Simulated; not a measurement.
Run report: C$_{2}$H$_{6}$S, single-point calculation

System: C$_{2}$H$_{6}$S.
Method: RKS wB97X-V/def2-TZVPPD.

The geometry is one partner of a complex, in the basis of both. The input adds 1 ghost centres (basis functions without nuclei or electrons, not drawn) at the places of a partner molecule, so the energy is that in the basis of the pair. The geometry comes from this level: PBE0-D4/def2-TZVP.

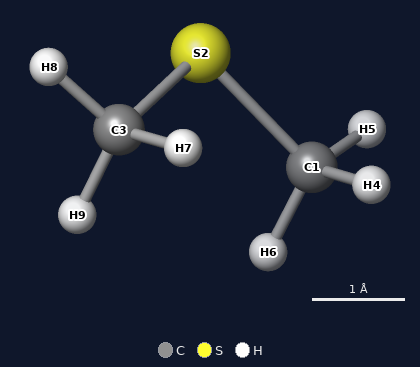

Figure 1. The structure (ball-and-stick view, seen at a tilt; atoms are numbered from 1 in the order of the input). Bond lengths as drawn: C–H 1.09 Å and C–S 1.80 Å.

## Summary

| quantity | value |
| --- | --- |
| outcome | converged |
| total energy | −13006.2904 eV |
| SCF solution under orbital rotations | stable |
| hardware | 4 threads of Intel Xeon, 31 GiB of memory available, shared host |
| wall time | 3 s (CPU time 11 s) |
| peak memory | 0.63 GiB |

## Input
```yaml
crystal:
  periodic: [false, false, false]
  atoms:
    - {symbol: C, position_ang: [0.943585, 1.054977, 0.197369]}
    - {symbol: S, position_ang: [-0.770269, 0.515318, 0.065305]}
    - {symbol: C, position_ang: [-0.610372, -1.271805, 0.228393]}
    - {symbol: H, position_ang: [1.315985, 0.779447, 1.183660]}
    - {symbol: H, position_ang: [0.954052, 2.141515, 0.112331]}
    - {symbol: H, position_ang: [1.567218, 0.611318, -0.577644]}
    - {symbol: H, position_ang: [-0.201113, -1.492064, 1.213968]}
    - {symbol: H, position_ang: [-1.610921, -1.699111, 0.163471]}
    - {symbol: H, position_ang: [0.028853, -1.692177, -0.546898]}
basis:
  gaussian:
    orbitals: "def2-TZVPPD.json"
    ghost_atoms:
      - {symbol: Li, position_ang: [-1.616919, 1.052681, -2.039855]}
hamiltonian: {xc: {name: wB97X-V}}
```

Run as:
```bash
dft run in.yaml --threads 4 --pin off --events-out ev --progress --plain --max-ram 9574MiB
```

## The program's output
```
Functional definition: wB97X-V
  name "wB97X-V"
  cite "Mardirossian & Head-Gordon, Phys. Chem. Chem. Phys. 16, 9904 (2014) doi:10.1039/C3CP54374A"
  cite "Becke, J. Chem. Phys. 107, 8554 (1997) doi:10.1063/1.475007"
  cite "Vydrov & Van Voorhis, J. Chem. Phys. 133, 244103 (2010) doi:10.1063/1.3521275"
  parameter omega = 0.3/bohr
  parameter cx = 0.167
  parameter cx1 = 0.603
  parameter cx2 = 1.194
  parameter css0 = 0.556
  parameter css1 = -0.257
  parameter cos0 = 1.219
  parameter cos1 = -1.850
  parameter b = 6.0
  parameter c = 0.01
  exchange = spin_sum(e_x_unif_sr(omega)*poly(b97_u_x, 1 - cx, cx1, cx2)) + cx*exact_x_sr(omega) + exact_x_lr(omega)
  correlation = spin_sum(e_c_pw_same_spin*poly(b97_u_same, css0, css1))
      + integral(e_c_pw_opposite_spin*poly(b97_u_opposite, cos0, cos1)) + vv10(b, c)
1147 factors; their error is unknown
358 factors; integrals over basis functions are off by at most 3.6e-5 eV
mean field evaluation 1: about -13003.8886 eV, gradient 3.3e1 eV
mean field evaluation 2: about -13005.1878 eV, gradient 2.2e1 eV
mean field evaluation 4: about -13006.2877 eV, gradient 6.8e-1 eV
mean field evaluation 8: about -13006.2901 eV, gradient 5.2e-1 eV
mean field evaluation 16: about -13006.2904 eV, gradient 4.8e-5 eV
mean field -13006.29042191 eV, -477.9723570251 hartree, gradient 4.8e-5 eV, S^2 0.000000; 0 other end points of the search recorded, 0 dependent functions left out
reference -13006.29041926 eV, -477.9723569276 hartree; 17, 17 occupied and 232, 232 virtual orbitals, 1147 factors
Total energy: -13006.29041926 eV, -477.9723569276 hartree
```
